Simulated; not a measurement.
**Li_Si (0) in a 54-atom cell of SiC (F-43m)**

One charge state (0) of a substitutional impurity in SiC (F-43m), run in a cell of 54 host atoms with 1 Si taken out and 1 Li put in.

Program: an electronic-structure code. Level of theory: plane-wave PAW DFT, r2SCAN; relaxation and single points of a defect supercell. Results are calculated unless marked as measured.

## Step 1: The structure

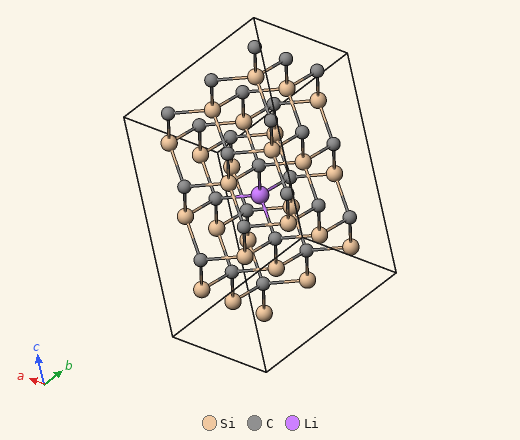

Start, viewed slightly off an axis; silicon light orange, carbon grey, lithium purple.

The cell holds 54 atoms: 26 Si, 27 C and 1 Li. Its edges and angles: a = 9.242 Å, b = 9.242 Å, c = 9.242 Å, α = 60.0°, β = 60.0°, γ = 60.0°. It derives from SiC (space group F-43m). Nearest the centre at fractional (0.333, 0.667, 0.667): Li35 at 0.00 Å, C30 at 1.89 Å, C34 at 1.89 Å, C36 at 1.89 Å, C18 at 1.89 Å, Si25 at 3.08 Å, Si23 at 3.08 Å, Si13 at 3.08 Å.

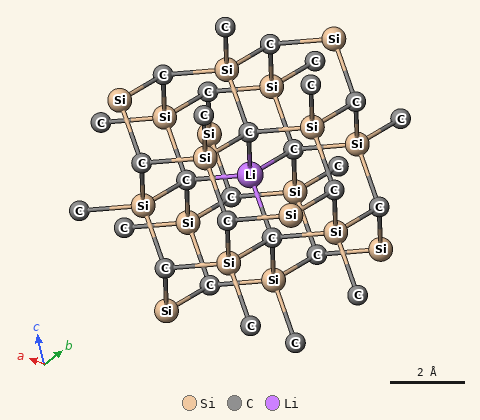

The atoms within 5 Å of the centre.

Screening for the image-charge correction: ε∞ = 7.06, ε0 = 10.43, computed on the host (DFPT, PBEsol, on the r2SCAN cell), and a cell off the functional's own equilibrium shifts the ionic part.

The cell's shortest repeat is 9.2 Å.

The run is spin-polarised, with the moment locked to 3 μB.

## Step 2: Relaxation, r2SCAN

Each atom starts 0.05 Å or so off its site in a random direction: a symmetric start keeps its symmetry, and would miss off-centre moves and Jahn–Teller distortions. Forces are taken on a 2×2×2 shifted mesh. The moment is locked at 3 μB to get this spin state; other moments, where tried, are runs of their own.

Input file q0_M3.relax/input.yaml:

```yaml
crystal:
  lattice:
    - [0.0, 6.53488873, 6.53488873]
    - [6.53488873, 0.0, 6.53488873]
    - [6.53488873, 6.53488873, 0.0]
  atoms:
    - { symbol: Si, position: [0.0, 0.0, 0.0] }
    - { symbol: C, position: [0.08333333, 0.08333333, 0.08333333] }
    - { symbol: Si, position: [0.0, 0.0, 0.33333333] }
    - { symbol: C, position: [0.08333333, 0.08333333, 0.41666667] }
    - { symbol: Si, position: [0.0, 0.0, 0.66666667] }
    - { symbol: C, position: [0.08333333, 0.08333333, 0.75] }
    - { symbol: Si, position: [0.0, 0.33333333, 0.0] }
    - { symbol: C, position: [0.08333333, 0.41666667, 0.08333333] }
    - { symbol: Si, position: [0.0, 0.33333333, 0.33333333] }
    - { symbol: C, position: [0.08333333, 0.41666667, 0.41666667] }
    - { symbol: Si, position: [0.0, 0.33333333, 0.66666667] }
    - { symbol: C, position: [0.08333333, 0.41666667, 0.75] }
    - { symbol: Si, position: [0.0, 0.66666667, 0.0] }
    - { symbol: C, position: [0.08333333, 0.75, 0.08333333] }
    - { symbol: Si, position: [0.0, 0.66666667, 0.33333333] }
    - { symbol: C, position: [0.08333333, 0.75, 0.41666667] }
    - { symbol: Si, position: [0.0, 0.66666667, 0.66666667] }
    - { symbol: C, position: [0.08333333, 0.75, 0.75] }
    - { symbol: Si, position: [0.33333333, 0.0, 0.0] }
    - { symbol: C, position: [0.41666667, 0.08333333, 0.08333333] }
    - { symbol: Si, position: [0.33333333, 0.0, 0.33333333] }
    - { symbol: C, position: [0.41666667, 0.08333333, 0.41666667] }
    - { symbol: Si, position: [0.33333333, 0.0, 0.66666667] }
    - { symbol: C, position: [0.41666667, 0.08333333, 0.75] }
    - { symbol: Si, position: [0.33333333, 0.33333333, 0.0] }
    - { symbol: C, position: [0.41666667, 0.41666667, 0.08333333] }
    - { symbol: Si, position: [0.33333333, 0.33333333, 0.33333333] }
    - { symbol: C, position: [0.41666667, 0.41666667, 0.41666667] }
    - { symbol: Si, position: [0.33333333, 0.33333333, 0.66666667] }
    - { symbol: C, position: [0.41666667, 0.41666667, 0.75] }
    - { symbol: Si, position: [0.33333333, 0.66666667, 0.0] }
    - { symbol: C, position: [0.41666667, 0.75, 0.08333333] }
    - { symbol: Si, position: [0.33333333, 0.66666667, 0.33333333] }
    - { symbol: C, position: [0.41666667, 0.75, 0.41666667] }
    - { symbol: Li, position: [0.33333333, 0.66666667, 0.66666667] }
    - { symbol: C, position: [0.41666667, 0.75, 0.75] }
    - { symbol: Si, position: [0.66666667, 0.0, 0.0] }
    - { symbol: C, position: [0.75, 0.08333333, 0.08333333] }
    - { symbol: Si, position: [0.66666667, 0.0, 0.33333333] }
    - { symbol: C, position: [0.75, 0.08333333, 0.41666667] }
    - { symbol: Si, position: [0.66666667, 0.0, 0.66666667] }
    - { symbol: C, position: [0.75, 0.08333333, 0.75] }
    - { symbol: Si, position: [0.66666667, 0.33333333, 0.0] }
    - { symbol: C, position: [0.75, 0.41666667, 0.08333333] }
    - { symbol: Si, position: [0.66666667, 0.33333333, 0.33333333] }
    - { symbol: C, position: [0.75, 0.41666667, 0.41666667] }
    - { symbol: Si, position: [0.66666667, 0.33333333, 0.66666667] }
    - { symbol: C, position: [0.75, 0.41666667, 0.75] }
    - { symbol: Si, position: [0.66666667, 0.66666667, 0.0] }
    - { symbol: C, position: [0.75, 0.75, 0.08333333] }
    - { symbol: Si, position: [0.66666667, 0.66666667, 0.33333333] }
    - { symbol: C, position: [0.75, 0.75, 0.41666667] }
    - { symbol: Si, position: [0.66666667, 0.66666667, 0.66666667] }
    - { symbol: C, position: [0.75, 0.75, 0.75] }
  host:
    repeats: [3, 3, 3]
    atoms:
      - { symbol: Si, position: [0.0, 0.0, 0.0] }
      - { symbol: C, position: [0.25, 0.25, 0.25] }
basis:
  ecutwfc: 500
  xc_grid: 2
hamiltonian:
  xc: r2scan
  pseudopotentials: { kind: paw, paw: { folder: soft_1 } }
kpoints:
  mp_grid: { grid: [2, 2, 2], shift: [0.5, 0.5, 0.5] }
magnetization:
  spin_polarized: true
  initial_magnetization: 3
  spin_locking: { lock_magnetization: hard }
scf:
  occupations: { method: fixed }
  max_iter: 100
output:
  forces: true
  charged_corrections:
    epsilon: 7.06
    static_epsilon: 10.43
    defect_position: [0.333333, 0.666667, 0.666667]
relax:
  f_tol: 0.02
  max_steps: 80
  random_displacement: { amplitude: 0.05, seed: 8418 }
checkpoint:
  write: "../q0_M3.relax.run"
  compress: false
  write_wavefunctions: true
  write_every: 100000
```

On the command line:

```console
dft run input.yaml --threads 4 --pin off --max-ram 7536MiB --backend cpu --events-out ev --progress --plain --runs-dir out
```

Numbers of over 12 decimals in the logs are rounded to 6 here.

Output:

```text
[... repeated set-up lines and file paths are left out, and long positions are rounded to six places ...]
Warning: This run holds its total moment fixed (magnetization.spin_locking.lock_magnetization: hard) and mixes its density by anderson or broyden (scf.mixing.algorithm, typed or taken by auto). [...]
Engine: dft, x86_64-unknown-linux-gnu
Pseudopotentials: kind: paw
Pseudopotential: Si, paw, valence charge 4, recommended cutoff 500 eV (meta_gga), soft_1/Si.paw
Pseudopotential: C, paw, valence charge 4, recommended cutoff 500 eV (meta_gga), soft_1/C.paw
Pseudopotential: Li, paw, valence charge 3, recommended cutoff 500 eV (meta_gga), soft_1/Li.paw
Functional definition: r2SCAN
  parameter k0 = 0.174
  parameter k1 = 0.065
  parameter a1 = 4.9479
  exchange = r2scan_x(k0 = k0, k1 = k1, a1 = a1)
  correlation = r2scan_c
Crystal: 54 atoms, lattice volume = 558.142 Å³
Basis set: ecut = 500 eV, 14163 PW (Γ), exchange–correlation on 144×144×144 points (8 copies of the dense FFT grid, shifted against one another)
Bands: 163, of which v1, the nominal top of the filled ones, is band 108 counted from 1 (107 counted from 0)
Symmetry: 1 space group operations
k-points: 4 of 8 (time reversal used)
Non-local potential: Si, projectors of the file, l = 0: 2, l = 1: 2, l = 2: 1
Non-local potential: C, projectors of the file, l = 0: 2, l = 1: 2, l = 2: 1
Non-local potential: Li, projectors of the file, l = 0: 3, l = 1: 2, l = 2: 1
PAW form: soft (Blöchl's): semilocal exchange-correlation on the pseudo side does not see the compensation charge
PAW frozen core: Si, regenerated for the run's functional (the file was generated under x = pbe(κ = 0.804, μ = 0.219515), c = pbe(β = 0.066725))
PAW frozen core: C, regenerated for the run's functional (the file was generated under x = pbe(κ = 0.804, μ = 0.219515), c = pbe(β = 0.066725))
PAW one-centre angular grid: Si, 302 points (default); XC on 160 Gauss nodes
PAW one-centre angular grid: C, 302 points (default); XC on 219 of its mesh's 2255 points in the sphere
PAW one-centre angular grid: Li, 302 points (default); XC on 295 of its mesh's 2161 points in the sphere
Initial density: superposition of atomic densities (chi_scale 0.1, normalization cell, long waves kept (reshape's long-wave potential 0.11 eV rms))
Starting moments: Σ|m| = 3 μB on 54 of 54 sites
Initial wavefunctions: pseudopotential atomic-orbital guess
Functional: x = r2scan, c = r2scan; τ floored in thin density (d = 2e-4 eV/Å³)
SCF iter   1: F=—  HF=-23659.171868 eV  |F-HF|=—  |Δ(HF+E_count)|=         —  Δρ=7.31e-2 (↑7.31e-2 ↓6.81e-2)  dr2=1.49e2  dr2_τ=3.58e0  dr2_m=1.33e-1  M=3.000 μB ∫|m|=3.001 μB  β_m=1.20  ethr=3.10e-3  ⟨swp⟩=5.0  Hψ=4528  notcnv=0  defer=408
preconditioner: auto → Resta (q_TF=auto, 2.327 Å⁻¹)  ε∞=3.9  [insulator: Δε(μ)=0.072 eV  Ē_g=13.477 eV  n_scr=112 (ndim 8)  ℏωp=22.9 eV  f_vac=0.000  ε∞_Penn≈3.9]
spin=Collinear: Resta preconditioning applied to the charge; magnetization (m = ρ↑ − ρ↓) channel mixes plain (no charge-response kernel on spin).
SCF iter   2: F=—  HF=-23631.336931 eV  |F-HF|=—  |Δ(HF+E_count)|=    2.78e1  Δρ=4.26e-2 (↑4.15e-2 ↓4.26e-2)  dr2=4.69e1  dr2_τ=2.19e-1  dr2_m=1.99e-1  M=3.000 μB ∫|m|=3.402 μB  β_m=1.20  ethr=3.10e-3  ⟨swp⟩=3.0  Hψ=2272  notcnv=0  defer=420  κ⁻¹=1.0e0(r=1)
SCF iter   3: F=—  HF=-23622.841324 eV  |F-HF|=—  |Δ(HF+E_count)|=    8.50e0  Δρ=1.83e-2 (↑1.83e-2 ↓1.76e-2)  dr2=5.58e0  dr2_τ=4.95e-2  dr2_m=7.55e-2  M=3.000 μB ∫|m|=3.462 μB  β_m=1.20  ethr=3.10e-3  ⟨swp⟩=3.5  Hψ=1837  notcnv=0  defer=424  κ⁻¹=1.0e-1(r=2)
SCF iter   4: F=—  HF=-23623.265500 eV  |F-HF|=—  |Δ(HF+E_count)|=   4.24e-1  Δρ=1.07e-2 (↑1.07e-2 ↓1.05e-2)  dr2=1.43e0  dr2_τ=8.30e-3  dr2_m=5.15e-3  M=3.000 μB ∫|m|=3.303 μB  β_m=1.20  ethr=2.59e-3  ⟨swp⟩=3.0  Hψ=2171  notcnv=0  defer=418  κ⁻¹=1.1e-2(r=3)
SCF iter   5: F=—  HF=-23623.476782 eV  |F-HF|=—  |Δ(HF+E_count)|=   2.11e-1  Δρ=5.55e-3 (↑5.39e-3 ↓5.55e-3)  dr2=3.97e-1  dr2_τ=2.66e-3  dr2_m=1.73e-3  M=3.000 μB ∫|m|=3.266 μB  β_m=1.20  ethr=6.66e-4  ⟨swp⟩=2.1  Hψ=931  notcnv=0  defer=427  κ⁻¹=2.7e-3(r=4)
SCF iter   6: F=—  HF=-23623.549805 eV  |F-HF|=—  |Δ(HF+E_count)|=   7.30e-2  Δρ=1.03e-3 (↑1.03e-3 ↓9.70e-4)  dr2=1.31e-2  dr2_τ=1.52e-4  dr2_m=1.27e-3  M=3.000 μB ∫|m|=3.282 μB  β_m=1.20  ethr=1.85e-4  ⟨swp⟩=3.0  Hψ=1775  notcnv=0  defer=426  κ⁻¹=3.4e-4(r=5)
SCF iter   7: F=—  HF=-23623.555177 eV  |F-HF|=—  |Δ(HF+E_count)|=   5.37e-3  Δρ=5.90e-4 (↑5.88e-4 ↓5.90e-4)  dr2=4.56e-3  dr2_τ=3.97e-5  dr2_m=4.00e-5  M=3.000 μB ∫|m|=3.266 μB  β_m=1.20  ethr=6.09e-6  ⟨swp⟩=2.5  Hψ=1567  notcnv=0  defer=428  κ⁻¹=3.7e-5(r=6)
SCF iter   8: F=—  HF=-23623.556062 eV  |F-HF|=—  |Δ(HF+E_count)|=   8.85e-4  Δρ=3.18e-4 (↑3.17e-4 ↓3.18e-4)  dr2=1.18e-3  dr2_τ=1.07e-5  dr2_m=1.27e-5  M=3.000 μB ∫|m|=3.257 μB  β_m=1.20  ethr=2.12e-6  ⟨swp⟩=2.5  Hψ=2078  notcnv=0  defer=428  κ⁻¹=5.7e-6(r=7)
SCF iter   9: F=—  HF=-23623.556570 eV  |F-HF|=—  |Δ(HF+E_count)|=   5.08e-4  Δρ=1.20e-4 (↑1.18e-4 ↓1.20e-4)  dr2=1.97e-4  dr2_τ=1.66e-6  dr2_m=3.18e-6  M=3.000 μB ∫|m|=3.258 μB  β_m=1.20  ethr=5.47e-7  ⟨swp⟩=3.0  Hψ=1776  notcnv=0  defer=428  κ⁻¹=1.9e-6(r=8)
SCF iter  10: F=—  HF=-23623.556671 eV  |F-HF|=—  |Δ(HF+E_count)|=   1.01e-4  Δρ=3.79e-5 (↑3.47e-5 ↓3.79e-5)  dr2=2.40e-5  dr2_τ=1.59e-7  dr2_m=1.03e-6  M=3.000 μB ∫|m|=3.260 μB  β_m=1.20  ethr=9.15e-8  ⟨swp⟩=2.4  Hψ=1637  notcnv=0  defer=428  κ⁻¹=8.8e-7(r=8)
SCF iter  11: F=-23623.556672 eV  HF=-23623.556675 eV  |F-HF|=2.98e-6  |Δ(HF+E_count)|=   4.10e-6  Δρ=1.97e-5 (↑1.89e-5 ↓1.97e-5)  dr2=7.04e-6  dr2_τ=4.37e-8  dr2_m=1.09e-7  M=3.000 μB ∫|m|=3.259 μB  ethr=4.65e-9  ⟨swp⟩=4.0  Hψ=3518  notcnv=0
SCF 1 converged in 11 iterations: F = -23623.556672 eV  dr2 = 7.04e-6
  greatest PAW one-centre occupation: 1.000 electrons in one spin orbital (limit 2), on the Li atom at site 34 (counted from 0), in its partial waves of l = 0
relax step   1: F+E_penalty+E_count = -23623.55667207 eV  Δ(F+E_penalty+E_count) = +0.000e0 eV  max|allowed force component| = 2.763e0 eV/Å  Δτ_max = 0.0000 Å  (11 SCF iters, dr2 threshold 1.00e-5 eV, accepted)
[... the SCF cycles and remarks between the steps are left out from here to the last step ...]
relax step   2: F+E_penalty+E_count = -23625.88657908 eV  Δ(F+E_penalty+E_count) = -2.330e0 eV  max|allowed force component| = 1.331e0 eV/Å  Δτ_max = 0.1323 Å  (8 SCF iters, dr2 threshold 1.00e-4 eV, accepted)
relax step   3: F+E_penalty+E_count = -23626.56661431 eV  Δ(F+E_penalty+E_count) = -6.800e-1 eV  max|allowed force component| = 1.125e-1 eV/Å  Δτ_max = 0.0998 Å  (7 SCF iters, dr2 threshold 1.00e-4 eV, accepted)
relax step   4: F+E_penalty+E_count = -23626.56926024 eV  Δ(F+E_penalty+E_count) = -2.646e-3 eV  max|allowed force component| = 2.052e-2 eV/Å  Δτ_max = 0.0079 Å  (7 SCF iters, dr2 threshold 7.91e-7 eV, accepted)
SCF iter   1: F=—  HF=-23626.569642 eV  |F-HF|=—  |Δ(HF+E_count)|=         —  Δρ=6.91e-5 (↑6.29e-5 ↓6.91e-5)  dr2=1.05e-4  dr2_τ=1.61e-5  dr2_m=2.38e-6  M=3.000 μB ∫|m|=3.300 μB  β_m=1.20  ethr=5.48e-7  ⟨swp⟩=4.0  Hψ=2393  notcnv=0  defer=426
SCF iter   2: F=—  HF=-23626.569657 eV  |F-HF|=—  |Δ(HF+E_count)|=   1.53e-5  Δρ=4.41e-5 (↑4.40e-5 ↓4.41e-5)  dr2=4.81e-5  dr2_τ=6.55e-8  dr2_m=5.22e-8  M=3.000 μB ∫|m|=3.300 μB  β_m=1.20  ethr=4.89e-8  ⟨swp⟩=2.4  Hψ=2064  notcnv=0  defer=410  κ⁻¹=1.0e0(r=1)
SCF iter   3: F=—  HF=-23626.569424 eV  |F-HF|=—  |Δ(HF+E_count)|=   2.33e-4  Δρ=2.09e-5 (↑2.09e-5 ↓2.05e-5)  dr2=9.56e-6  dr2_τ=2.49e-8  dr2_m=2.73e-8  M=3.000 μB ∫|m|=3.300 μB  β_m=1.20  ethr=2.24e-8  ⟨swp⟩=2.8  Hψ=1601  notcnv=0  defer=399  κ⁻¹=2.1e-1(r=2)
SCF iter   4: F=—  HF=-23626.569423 eV  |F-HF|=—  |Δ(HF+E_count)|=   1.04e-6  Δρ=8.58e-6 (↑8.56e-6 ↓8.58e-6)  dr2=2.05e-6  dr2_τ=5.26e-9  dr2_m=5.24e-9  M=3.000 μB ∫|m|=3.300 μB  β_m=1.20  ethr=4.44e-9  ⟨swp⟩=2.4  Hψ=1536  notcnv=0  defer=399  κ⁻¹=1.0e-2(r=3)
SCF iter   5: F=—  HF=-23626.569423 eV  |F-HF|=—  |Δ(HF+E_count)|=   3.18e-8  Δρ=3.28e-6 (↑3.06e-6 ↓3.28e-6)  dr2=1.82e-7  dr2_τ=1.40e-9  dr2_m=7.56e-9  M=3.000 μB ∫|m|=3.300 μB  β_m=1.20  ethr=9.52e-10  ⟨swp⟩=2.0  Hψ=1609  notcnv=0  defer=399  κ⁻¹=2.2e-3(r=4)
SCF iter   6: F=-23626.569423 eV  HF=-23626.569423 eV  |F-HF|=6.57e-9  |Δ(HF+E_count)|=   5.96e-8  Δρ=2.10e-6 (↑1.85e-6 ↓2.10e-6)  dr2=8.08e-8  dr2_τ=3.49e-10  dr2_m=1.03e-9  M=3.000 μB ∫|m|=3.300 μB  ethr=4.65e-11  ⟨swp⟩=4.0  Hψ=3523  notcnv=0
SCF 5 converged in 6 iterations: F = -23626.569423 eV  dr2 = 8.08e-8
relax step   5: F+E_penalty+E_count = -23626.56942289 eV  Δ(F+E_penalty+E_count) = -1.626e-4 eV  max|allowed force component| = 3.973e-3 eV/Å  Δτ_max = 0.0015 Å  (6 SCF iters, accepted)
NSCF: frozen V_eff on 4 k-points
the band table was solved once a step of the walk had ended and its energy, with any forces and stress, was formed, with the checks that follow a solve (7717 applications of the Hamiltonian). They found nothing against the state; [...]
iter 1 solved again at ethr=3.76e-11 eV; its pass at ethr=3.10e-3 eV (dr2=8.08e-8 eV) is discarded
SCF iter   1: F=—  HF=-23626.569423 eV  |F-HF|=—  |Δ(HF+E_count)|=         —  Δρ=2.10e-6 (↑1.85e-6 ↓2.10e-6)  dr2=8.08e-8  dr2_τ=3.50e-10  dr2_m=1.02e-9  M=3.000 μB ∫|m|=3.300 μB  β_m=1.20  ethr=3.76e-11  ⟨swp⟩=1.0  Hψ=3640  notcnv=0
SCF iter   2: F=-23626.569423 eV  HF=-23626.569423 eV  |F-HF|=8.15e-10  |Δ(HF+E_count)|=   6.84e-9  Δρ=1.45e-6 (↑1.38e-6 ↓1.45e-6)  dr2=4.17e-8  dr2_τ=1.60e-10  dr2_m=9.50e-11  M=3.000 μB ∫|m|=3.300 μB  ethr=3.76e-11  ⟨swp⟩=3.0  Hψ=2892  notcnv=0
SCF 6 converged in 2 iterations: F = -23626.569423 eV  dr2 = 4.17e-8
NSCF: frozen V_eff on 4 k-points
the band table was solved once a step of the walk had ended and its energy, with any forces and stress, was formed, with the checks that follow a solve (4904 applications of the Hamiltonian). They found nothing against the state; [...]
SCF converged after 2 iterations
Stability not checked: this state was not tested for a lower state beside it, because the mixer in use, unlike msr1, does not test its closes by its own steps (another_mixer; see scf.mixing.algorithm and scf.lower_state_search)
Magnetization: 3.0000 μB (109.0000 up, 106.0000 down)
Absolute magnetization: 3.3059 μB (∫|ρ↑−ρ↓|, with the PAW one-centre terms)
Spin contamination: 0.0277 ħ² per cell (⟨S²⟩ above its minimum at these occupations)
Per-site moments (μB) at R_I (Å): [(-0.000153183, 0.778084), (0.00270057, 0.778052), (-0.000213435, 0.778221), [... 51 left out ...]
Free energy (F): -23626.569423 eV
Harris-Foulkes:  -23626.569423 eV  (|F-HF|=8.15e-10)
Internal energy: -23626.569423 eV  (E = F + TS)
E sigma→0 (E₀):  -23626.569423 eV
Fermi energy:    9.182787 (↑ 9.182787, ↓ 8.880751) eV
--- Per-component energies (eV) ---
  E_band       = 559.834684
  E_kinetic    = 3584.400760
  E_local      = -2724.917220  (includes V_loc(G=0)·N_el)
  E_nonlocal   = 1151.913344
  E_hartree    = 907.102311
  E_xc         = -2693.124707
  E_vxc        = -3139.066382  (∫ρ·V_xc dr)
  E_paw        = -16244.913948  (= ΣΔE_a)
  E_vpaw       = -273.062527  (= ΣTr[D̂ρ^β])
  E_aug_tail   = 0.000515  (compensation charges beyond the density's cutoff)
  E_vtau       = 146.361664  (kinetic-family band-sum trace: ∫τ·v_τ [+ j·A + Jᵃ·Aᵃ] dr)
  E_ewald      = -7604.374321
  E_core_change = -2.656155  (= ΣΔE_core)
  E_smearing   = -0.000000  (= −TS)
  E_closure    = 0.000000  (closes the sum)
  Σ components = -23626.569423   (vs F -23626.569423, Δ=0.00e0)
--- Forces (eV/Å), atoms counted from 1 ---
  atom   1  Si     0.00108745     0.00022609    -0.00031043
  atom   2  C      0.00062868    -0.00078125    -0.00028459
  [... 2 atoms left out ...]
  atom   5  Si     0.00211664    -0.00036567     0.00024052
  [... 7 atoms left out ...]
  atom  13  Si     0.00190726     0.00126494    -0.00197372
  [... 4 atoms left out ...]
  atom  18  C     -0.00259127     0.00048553     0.00083780
  [... 4 atoms left out ...]
  atom  23  Si     0.00154329    -0.00080736     0.00067287
  [... 6 atoms left out ...]
  atom  30  C      0.00112125     0.00017282     0.00041424
  atom  31  Si     0.00194975     0.00161165    -0.00057716
  [... 2 atoms left out ...]
  atom  34  C     -0.00202260     0.00173286    -0.00019019
  atom  35  Li     0.00194865    -0.00320583    -0.00228862
  atom  36  C     -0.00223679     0.00175952     0.00149559
  [... 16 atoms left out ...]
  atom  53  Si    -0.00107572    -0.00065265    -0.00109288
  [... 1 atom left out ...]
  max |Σ_I F_I| component: 5.34e-3 eV/Å
--- Band table (eV; the first three rows and the last of 8) ---
  k-point 0 ↑: bands = ["-36.3719", "-6.9157", "-5.8432", "-5.1940", [... 155 left out ...] "18.0042", "18.0964", "18.2762", "18.3642"]
  k-point 1 ↑: bands = ["-36.3719", "-6.5600", "-6.1918", "-5.8239", [... 155 left out ...] "17.8436", "17.8673", "18.0516", "18.1131"]
  [... further k-points left out ...]
--- Relaxed structure (5 steps of the walk, 5 accepted, 0 SCFs on fresh bases) ---
  F+E_penalty+E_count = -23626.56942289 eV   max|allowed force component| = 3.973e-3 eV/Å
  atoms:
    - { symbol: Si, position: [0.000429, 1.0015774700230606e-5, 0.000552] }
    - { symbol: C, position: [0.083716, 0.083474, 0.084018] }
    [... 2 atoms left out ...]
    - { symbol: Si, position: [0.000678, 0.001447, 0.666578] }
    [... 7 atoms left out ...]
    - { symbol: Si, position: [0.000663, 0.666046, 0.001998] }
    [... 4 atoms left out ...]
    - { symbol: C, position: [0.057780, 0.758795, 0.759348] }
    [... 4 atoms left out ...]
    - { symbol: Si, position: [0.332978, 0.000621, 0.666648] }
    [... 6 atoms left out ...]
    - { symbol: C, position: [0.425698, 0.390815, 0.759367] }
    - { symbol: Si, position: [0.332969, 0.666103, 0.001175] }
    [... 2 atoms left out ...]
    - { symbol: C, position: [0.425675, 0.758806, 0.391422] }
    - { symbol: Li, position: [0.332890, 0.665766, 0.666408] }
    - { symbol: C, position: [0.424831, 0.757976, 0.758531] }
    [... 16 atoms left out ...]
    - { symbol: Si, position: [0.667503, 0.666109, 0.666651] }
    [... 1 atom left out ...]
```

Run time: 5.5 min. Hardware: 4 threads of Intel Xeon Platinum 8259CL at 2.50GHz (Skylake/Cascade Lake), shared host; peak memory 3.3 GiB.

(Part 1 of 2 ends here.)

[Logs are printed without paths, hosts, clocks, repeated set-up lines and the standing remarks that a program may print on its own settings, such as how far it seeks lower states.]

[Hosts, paths, dates, database ids (printed as entryN), source tags and the programs' standing remarks are cut or masked in the printed files.]

[A defect's name tells the site on which it was built; relaxed atoms can leave that site.]

[For some hosts the program warned that the k-mesh of the response run may be too coarse for force constants and the static dielectric constant; such warnings are not shown here.]
